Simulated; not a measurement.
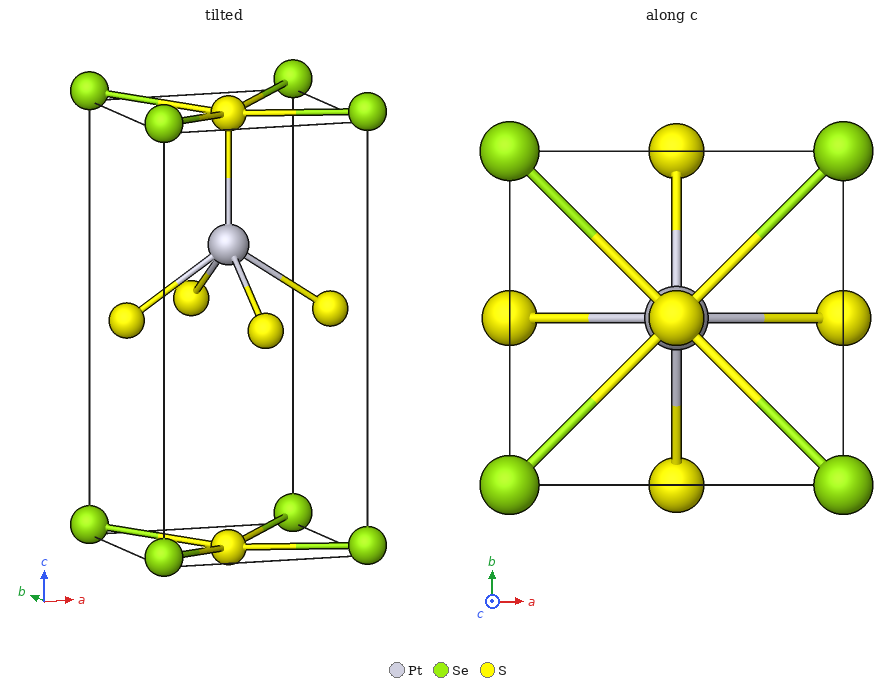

Ball-and-stick drawing of the structure, looking slightly off an axis and along the c axis. One conventional unit cell is outlined, and atoms on its boundary appear in each equivalent place. Cell: a = 3.89 Å, b = 3.89 Å, c = 7.89 Å, α = 90.00°, β = 90.00°, γ = 90.00°.

It derives from a structure type filled with these elements by a generator (whether the compound takes this form wasn't checked). Earlier steps of the study may have refined or changed the cell and positions. A calculation with the program used it as input.

Question: Describe the arrangement of the atoms.

Answer: The material is PtSeS3. The structure has P4mm (No. 99) symmetry and a primitive tetragonal lattice. With Z = 1, the cell contains 1 Pt, 1 Se, 3 S. Pt is linked to five S at about 2.3 to 2.4 Å. Around each Se lie four S in a distorted square planar arrangement at about 2.8 Å. S takes two kinds of site: 2c with two Pt in a bent arrangement at about 2.3 Å; 1b with four Se and one Pt in a distorted square pyramidal arrangement (about 2.8 Å to Se, 2.4 Å to Pt). The bonds build PtSeS3 layers parallel to (001).

Level of theory and settings: DFT PBE, scalar-relativistic, plane waves, PAW, a 420 eV plane-wave basis, a 10×10×6 sampling of the Brillouin zone, Gaussian smearing of 0.1 eV, no spin polarisation.

Question: Classify it as metallic or gapped, with the value.

Answer: A metal: bands cross the Fermi level.

Question: What does a Bader analysis give?

Answer: Pt +0.28 e; Se +0.05 e; S -0.22 to -0.05 e.

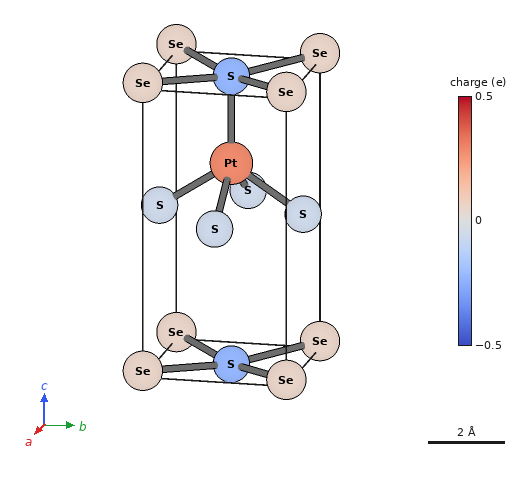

The atoms coloured by those charges. The run's cell of 5 atoms is drawn, so axes and origin can differ from the first picture.

Question: Do the forces and the stress vanish for this geometry?

Answer: Yes. All forces vanish to within 0.01 eV/Å. The pressure is 0.0 GPa, close to zero.

The PBE single point behind this (5 atoms in its input) needed 2.5 min (wall time) on one thread of Arm Neoverse V1, with a peak memory of 0.67 GiB. Command: `dft run input.yaml --threads 1 --pin off --max-ram 2560MiB --backend cpu --events-out ev --progress --plain --runs-dir out`. The host was shared with other jobs. The program was a development build.
